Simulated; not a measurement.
**Geometry relaxation of C$_{2}$H$_{10}$BGa**

System: C$_{2}$H$_{10}$BGa (GaMe2(k2-BH4)).
Method: RKS r2SCAN-D4/def2-SVP.

The geometry: GFN2-xTB start. Figures and captions count atoms from 1; the log counts them from 0 in places.

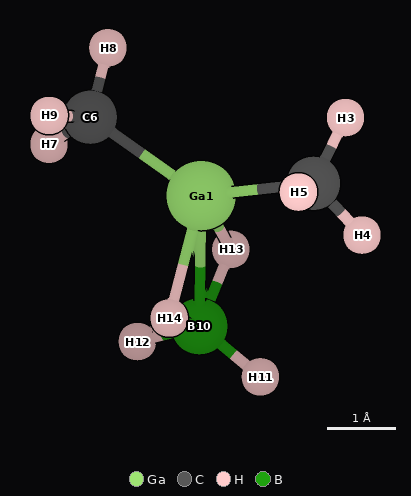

*The structure as given in the input (ball-and-stick view, seen at a tilt; atoms are numbered from 1 in the order of the input). Sticks mark near contacts.*

**Summary**

| quantity | value |
| --- | --- |
| outcome | converged |
| total energy | −55280.6134 eV |
| mean-field energy | −55280.5490 eV |
| dispersion energy | −0.0643 eV |
| HOMO | −7.12 eV |
| LUMO | −1.03 eV |
| largest force (length of the vector) at the end | 0.019 eV/Å |
| dipole moment | 2.56 D |
| hardware | 2 CPU threads, shared host |
| wall time | 11 s (CPU time 21 s) |
| peak memory | 0.2 GiB |

**Input file**
```yaml
crystal:
  periodic: [false, false, false]
  atoms:
    - {symbol: Ga, position_ang: [0.190160, -0.165190, 0.134120]}
    - {symbol: C, position_ang: [-0.352760, -0.650340, 2.033300]}
    - {symbol: H, position_ang: [-0.302140, -1.728160, 2.214180]}
    - {symbol: H, position_ang: [-1.381600, -0.321090, 2.209180]}
    - {symbol: H, position_ang: [0.289700, -0.161930, 2.772590]}
    - {symbol: C, position_ang: [1.809480, -0.636420, -1.002820]}
    - {symbol: H, position_ang: [1.654100, -0.267360, -2.021370]}
    - {symbol: H, position_ang: [1.973570, -1.717090, -1.051960]}
    - {symbol: H, position_ang: [2.725500, -0.181810, -0.613540]}
    - {symbol: B, position_ang: [-1.368500, 1.206100, -0.968030]}
    - {symbol: H, position_ang: [-2.353460, 1.540200, -0.412700]}
    - {symbol: H, position_ang: [-1.160400, 1.567340, -2.070840]}
    - {symbol: H, position_ang: [-1.346590, -0.075830, -0.973340]}
    - {symbol: H, position_ang: [-0.377040, 1.591580, -0.248770]}
basis:
  gaussian: {orbitals: def2-SVP}
hamiltonian: {xc: r2scan, dispersion: d4}
scf: {lower_state_search: "off"}
output: {orbitals: {seedname: orbitals}}
relax: {f_tol: 0.02, max_steps: 100}
```

Launch command:
```bash
dft run in.yaml --threads 2 --pin off --events-out ev --progress --plain --max-ram 32768MiB --backend cpu
```

**What the program printed**
```
Functional definition: r2SCAN
  name "r2SCAN"
  cite "Furness, Kaplan, Ning, Perdew & Sun, J. Phys. Chem. Lett. 11, 8208 (2020) doi:10.1021/acs.jpclett.0c02405"
  cite "Furness, Kaplan, Ning, Perdew & Sun, J. Phys. Chem. Lett. 11, 9248 (2020) doi:10.1021/acs.jpclett.0c03077"
  parent r2scan
  parameter k0 = 0.174
  parameter k1 = 0.065
  parameter a1 = 4.9479
  exchange = r2scan_x(k0 = k0, k1 = k1, a1 = a1)
  correlation = r2scan_c
these checks for a lower state are left out or cut short: stability, starts, cluster_reference, orbital_swaps, neighbouring_geometries, increment
1405 factors; their error is unknown
mean field evaluation 1: about -55265.8506 eV, gradient 7.7e1 eV
mean field evaluation 2: about -55255.1960 eV, gradient 1.0e2 eV
mean field evaluation 4: about -55280.3458 eV, gradient 3.9e0 eV
mean field evaluation 8: about -55280.3796 eV, gradient 6.9e-2 eV
mean field evaluation 16: about -55280.3318 eV, gradient 4.9e-4 eV
mean field -55280.33180113 eV, -2031.5147233370 hartree, gradient 2.3e-6 eV, S^2 0.000000; 0 other end points of the search recorded, 0 dependent functions left out
the calculation of the forces begins
reference -55280.33181331 eV, -2031.5147237846 hartree; 29, 29 occupied and 95, 95 virtual orbitals, 1405 factors
relax step   1: F+E_penalty+E_count = -55280.39430535 eV  Δ(F+E_penalty+E_count) = +0.000e0 eV  max|allowed force component| = 9.882e-1 eV/Å  Δτ_max = 0.0000 Å  (16 SCF iters, accepted)
these checks for a lower state are left out or cut short: stability, starts, cluster_reference, orbital_swaps, neighbouring_geometries, increment
1405 factors; their error is unknown
mean field -55280.53191192 eV, -2031.5220772727 hartree, gradient 1.0e-6 eV, S^2 0.000000; 0 other end points of the search recorded, 0 dependent functions left out
the calculation of the forces begins
reference -55280.53192391 eV, -2031.5220777134 hartree; 29, 29 occupied and 95, 95 virtual orbitals, 1405 factors
relax step   2: F+E_penalty+E_count = -55280.59622982 eV  Δ(F+E_penalty+E_count) = -2.019e-1 eV  max|allowed force component| = 3.860e-1 eV/Å  Δτ_max = 0.1253 Å  (18 SCF iters, accepted)
these checks for a lower state are left out or cut short: stability, starts, cluster_reference, orbital_swaps, neighbouring_geometries, increment
1405 factors; their error is unknown
mean field evaluation 32: about -55280.5473 eV, gradient 5.8e-4 eV
mean field -55280.54725621 eV, -2031.5226411648 hartree, gradient 1.1e-6 eV, S^2 0.000000; 0 other end points of the search recorded, 0 dependent functions left out
the calculation of the forces begins
reference -55280.54726816 eV, -2031.5226416042 hartree; 29, 29 occupied and 95, 95 virtual orbitals, 1405 factors
relax step   3: F+E_penalty+E_count = -55280.61163800 eV  Δ(F+E_penalty+E_count) = -1.541e-2 eV  max|allowed force component| = 1.028e-1 eV/Å  Δτ_max = 0.0345 Å  (20 SCF iters, accepted)
these checks for a lower state are left out or cut short: stability, starts, cluster_reference, orbital_swaps, neighbouring_geometries, increment
1405 factors; their error is unknown
mean field -55280.54868189 eV, -2031.5226935579 hartree, gradient 1.1e-6 eV, S^2 0.000000; 0 other end points of the search recorded, 0 dependent functions left out
the calculation of the forces begins
reference -55280.54869385 eV, -2031.5226939973 hartree; 29, 29 occupied and 95, 95 virtual orbitals, 1405 factors
relax step   4: F+E_penalty+E_count = -55280.61303871 eV  Δ(F+E_penalty+E_count) = -1.401e-3 eV  max|allowed force component| = 2.499e-2 eV/Å  Δτ_max = 0.0172 Å  (20 SCF iters, accepted)
these checks for a lower state are left out or cut short: stability, starts, cluster_reference, orbital_swaps, neighbouring_geometries, increment
1405 factors; their error is unknown
mean field -55280.54900852 eV, -2031.5227055612 hartree, gradient 1.1e-6 eV, S^2 0.000000; 0 other end points of the search recorded, 0 dependent functions left out
the calculation of the forces begins
reference -55280.54902047 eV, -2031.5227060004 hartree; 29, 29 occupied and 95, 95 virtual orbitals, 1405 factors
relax step   5: F+E_penalty+E_count = -55280.61335705 eV  Δ(F+E_penalty+E_count) = -3.183e-4 eV  max|allowed force component| = 1.556e-2 eV/Å  Δτ_max = 0.0164 Å  (19 SCF iters, accepted)
```

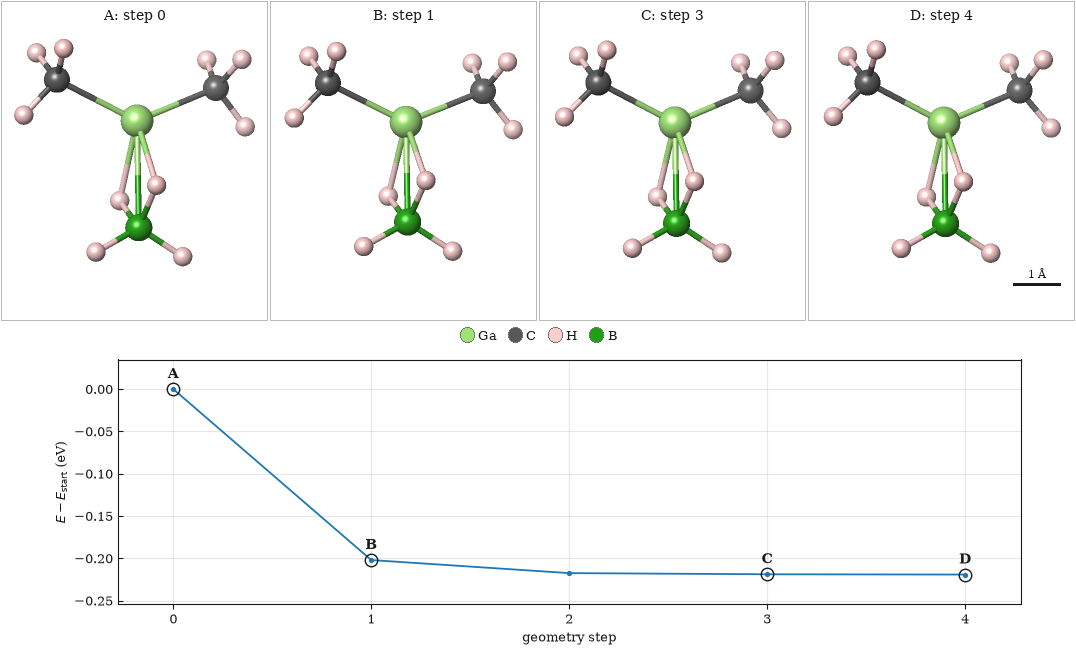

*Frames of the relaxation (ball-and-stick view, seen at a tilt) above the curves, on which the letters mark them (the first geometry is step 0 here and step 1 in the log).*

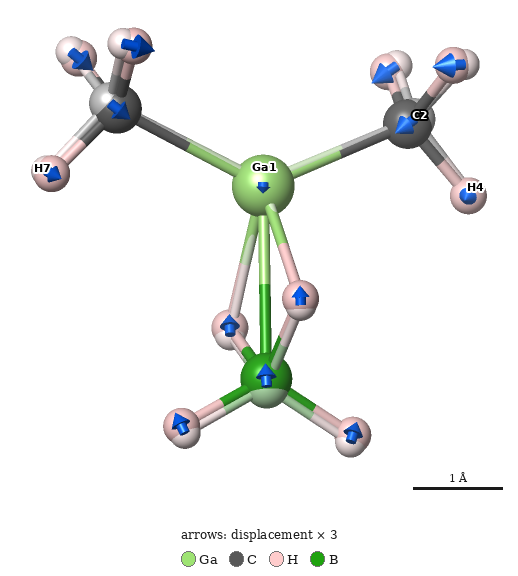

*Start (faint) and end (solid) with the displacements as blue arrows, magnified 3 times (ball-and-stick view, seen at a tilt). The two geometries are laid on each other by the best rigid fit.*

The largest moves after the best rigid fit, 0.13 Å, are those of H5 and H9. By element the largest moves are H 0.13 Å, C 0.10 Å, B 0.09 Å, Ga 0.04 Å. Among the contacts that change: Ga1–B10 2.350 → 2.216 Å, Ga1–H13 1.896 → 1.800 Å, Ga1–H14 1.885 → 1.798 Å, Ga1–C2 2.034 → 1.954 Å. Among the angles that change: H13–Ga1–H14 66.0° → 71.2°, Ga1–H14–B10 93.8° → 90.1°, Ga1–H13–B10 93.4° → 90.1°. After 4 geometry steps the energy has fallen by 0.219 eV. The largest force component goes from 0.99 to 0.016 eV/Å. (Atoms are counted from 1 in the order of the input.)

```
Total energy: -55280.61336901 eV, -2031.5250707654 hartree
Atom 0 at     0.157159    -0.146054     0.110831 Å, force    -0.013150     0.010012    -0.009298 eV/Å
Atom 1 at    -0.344744    -0.614488     1.940343 Å, force    -0.004874     0.005870     0.015564 eV/Å
Atom 2 at    -0.302070    -1.704141     2.095465 Å, force    -0.000803    -0.001992    -0.002738 eV/Å
Atom 3 at    -1.360947    -0.263756     2.173505 Å, force     0.007216    -0.003111    -0.003307 eV/Å
Atom 4 at     0.353364    -0.154018     2.658428 Å, force     0.000957    -0.003686    -0.004307 eV/Å
Atom 5 at     1.725456    -0.598134    -0.963618 Å, force     0.011646     0.003882    -0.009771 eV/Å
Atom 6 at     1.626858    -0.212074    -1.988908 Å, force    -0.000600    -0.002429     0.007431 eV/Å
Atom 7 at     1.868784    -1.689386    -1.009727 Å, force    -0.002161    -0.001595     0.000315 eV/Å
Atom 8 at     2.635973    -0.167275    -0.516384 Å, force    -0.002785    -0.002055     0.002884 eV/Å
Atom 9 at    -1.312804     1.145376    -0.928717 Å, force    -0.001375     0.003671    -0.001205 eV/Å
Atom 10 at    -2.320986     1.487169    -0.354080 Å, force     0.005256    -0.001936    -0.002811 eV/Å
Atom 11 at    -1.099224     1.503362    -2.064367 Å, force    -0.001189    -0.002750     0.005665 eV/Å
Atom 12 at    -1.306629    -0.143414    -0.936819 Å, force     0.003037    -0.002362     0.003319 eV/Å
Atom 13 at    -0.320169     1.556832    -0.215952 Å, force    -0.001176    -0.001521    -0.001740 eV/Å
Dipole moment:     0.354758    -0.308115     0.250892 e Å
Checks for a lower state left out: stability, starts, cluster_reference, orbital_swaps, neighbouring_geometries, increment
```

**Trajectory as extended XYZ (Å, eV, eV/Å), 5 frames, from step=1 to step=5**
```
14
Properties=species:S:1:pos:R:3:forces:R:3 step=1 energy=-55280.39431
Ga    0.1902   -0.1652    0.1341   -0.1615   0.1407  -0.1136
C    -0.3528   -0.6503    2.0333    0.0985   0.3160  -0.9882
H    -0.3021   -1.7282    2.2142    0.0715  -0.2513  -0.0972
H    -1.3816   -0.3211    2.2092   -0.1886   0.0866  -0.0075
H     0.2897   -0.1619    2.7726    0.2180   0.1598   0.0560
C     1.8095   -0.6364   -1.0028   -0.9037   0.3177   0.4176
H     1.6541   -0.2674   -2.0214   -0.0664   0.0928  -0.1740
H     1.9736   -1.7171   -1.0520   -0.0723  -0.2532   0.0877
H     2.7255   -0.1818   -0.6135    0.1294   0.1518   0.1996
B    -1.3685    1.2061   -0.9680    0.8291  -0.7357   0.5882
H    -2.3535    1.5402   -0.4127   -0.6128   0.1701   0.4384
H    -1.1604    1.5673   -2.0708    0.2165   0.1846  -0.7202
H    -1.3466   -0.0758   -0.9733    0.1702  -0.2863   0.1220
H    -0.3770    1.5916   -0.2488    0.2721  -0.0938   0.1913
14
Properties=species:S:1:pos:R:3:forces:R:3 step=2 energy=-55280.59623
Ga    0.1705   -0.1512    0.1202    0.0822  -0.0928   0.0580
C    -0.3756   -0.6092    1.9616    0.1880   0.0485  -0.3860
H    -0.3091   -1.6966    2.1124   -0.0068  -0.0295   0.0868
H    -1.4041   -0.2752    2.1579   -0.0016   0.0081  -0.0082
H     0.3027   -0.1194    2.6766   -0.0018  -0.0271   0.0744
C     1.7348   -0.5943   -1.0003   -0.3021   0.0519   0.3053
H     1.5986   -0.2216   -2.0252   -0.0081   0.0087   0.0012
H     1.8771   -1.6847   -1.0248    0.0792  -0.0311  -0.0339
H     2.6385   -0.1380   -0.5688    0.0707  -0.0276  -0.0270
B    -1.2877    1.1324   -0.9108    0.0689  -0.0437   0.0488
H    -2.2871    1.4681   -0.3354   -0.1815   0.0770   0.0608
H    -1.0674    1.4910   -2.0356   -0.0027   0.0781  -0.1913
H    -1.2933   -0.1589   -0.9329    0.0689   0.0944   0.0549
H    -0.2977    1.5575   -0.1948   -0.0532  -0.1149  -0.0438
14
Properties=species:S:1:pos:R:3:forces:R:3 step=3 energy=-55280.61164
Ga    0.1626   -0.1479    0.1146    0.0610  -0.0602   0.0432
C    -0.3497   -0.6161    1.9444    0.0110   0.0342  -0.1028
H    -0.2955   -1.7039    2.1056   -0.0056   0.0009   0.0135
H    -1.3745   -0.2726    2.1452   -0.0087  -0.0140   0.0552
H     0.3308   -0.1361    2.6657   -0.0062  -0.0072   0.0177
C     1.7274   -0.6005   -0.9700   -0.0935   0.0347   0.0445
H     1.5963   -0.2192   -1.9927    0.0495  -0.0136  -0.0266
H     1.8762   -1.6909   -1.0089    0.0128   0.0007  -0.0104
H     2.6373   -0.1535   -0.5392    0.0136  -0.0060  -0.0104
B    -1.3040    1.1440   -0.9223    0.0131   0.0003   0.0092
H    -2.3111    1.4848   -0.3478   -0.0181   0.0064   0.0088
H    -1.0884    1.5049   -2.0554    0.0019   0.0054  -0.0203
H    -1.2963   -0.1444   -0.9326   -0.0197  -0.0035  -0.0113
H    -0.3110    1.5515   -0.2066   -0.0111   0.0218  -0.0103
14
Properties=species:S:1:pos:R:3:forces:R:3 step=4 energy=-55280.61304
Ga    0.1606   -0.1479    0.1132    0.0018  -0.0061   0.0012
C    -0.3476   -0.6153    1.9421   -0.0041   0.0170  -0.0240
H    -0.2976   -1.7038    2.1014   -0.0016  -0.0062   0.0036
H    -1.3686   -0.2702    2.1612    0.0035  -0.0069   0.0139
H     0.3406   -0.1444    2.6624    0.0032  -0.0030   0.0063
C     1.7260   -0.5994   -0.9670   -0.0250   0.0156   0.0040
H     1.6132   -0.2174   -1.9922    0.0146  -0.0063  -0.0015
H     1.8734   -1.6900   -1.0087    0.0040  -0.0056  -0.0030
H     2.6366   -0.1601   -0.5291    0.0071  -0.0016   0.0019
B    -1.3085    1.1453   -0.9256    0.0021   0.0053   0.0013
H    -2.3167    1.4871   -0.3511    0.0049  -0.0023  -0.0012
H    -1.0941    1.5053   -2.0604    0.0000  -0.0035   0.0046
H    -1.3016   -0.1431   -0.9348   -0.0073  -0.0071  -0.0033
H    -0.3156    1.5539   -0.2113   -0.0031   0.0108  -0.0038
14
Properties=species:S:1:pos:R:3:forces:R:3 step=5 energy=-55280.61336
Ga    0.1572   -0.1461    0.1108   -0.0132   0.0100  -0.0093
C    -0.3447   -0.6145    1.9403   -0.0049   0.0059   0.0156
H    -0.3021   -1.7041    2.0955   -0.0008  -0.0020  -0.0027
H    -1.3609   -0.2638    2.1735    0.0072  -0.0031  -0.0033
H     0.3534   -0.1540    2.6584    0.0010  -0.0037  -0.0043
C     1.7255   -0.5981   -0.9636    0.0116   0.0039  -0.0098
H     1.6269   -0.2121   -1.9889   -0.0006  -0.0024   0.0074
H     1.8688   -1.6894   -1.0097   -0.0022  -0.0016   0.0003
H     2.6360   -0.1673   -0.5164   -0.0028  -0.0021   0.0029
B    -1.3128    1.1454   -0.9287   -0.0014   0.0037  -0.0012
H    -2.3210    1.4872   -0.3541    0.0053  -0.0019  -0.0028
H    -1.0992    1.5034   -2.0644   -0.0012  -0.0027   0.0057
H    -1.3066   -0.1434   -0.9368    0.0030  -0.0024   0.0033
H    -0.3202    1.5568   -0.2160   -0.0012  -0.0015  -0.0017
```

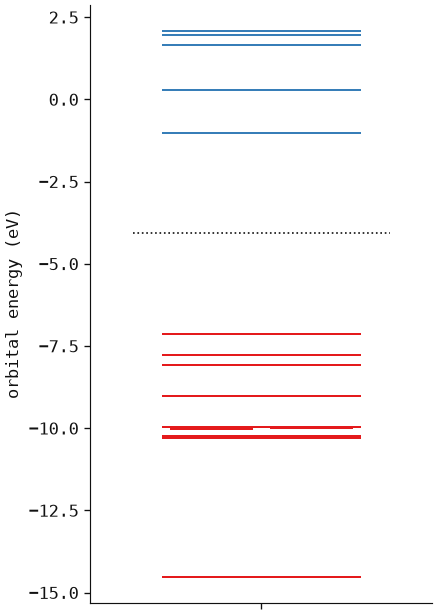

*Orbital energies near the frontier; the dotted line parts filled from empty levels, and levels within 0.02 eV of each other stand side by side.*

Highest filled −7.12 eV, lowest empty −1.03 eV, 6.09 eV apart.

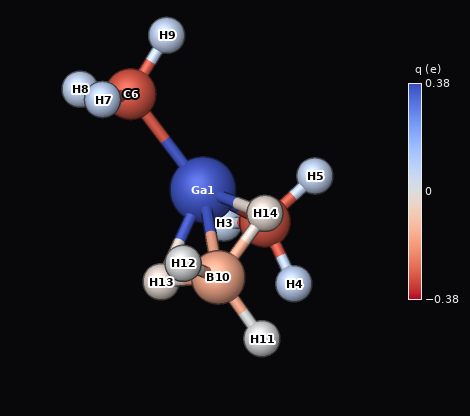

*Mulliken charges, as the colour of each atom (ball-and-stick view, seen at a tilt; atoms are numbered from 1 in the order of the input).*

By element: Ga +0.36, C −0.30, H −0.03 to +0.08 and B −0.15 e.

Hardware: 2 threads of AMD EPYC 7R13. The machine was shared with other jobs. The program was a development build.
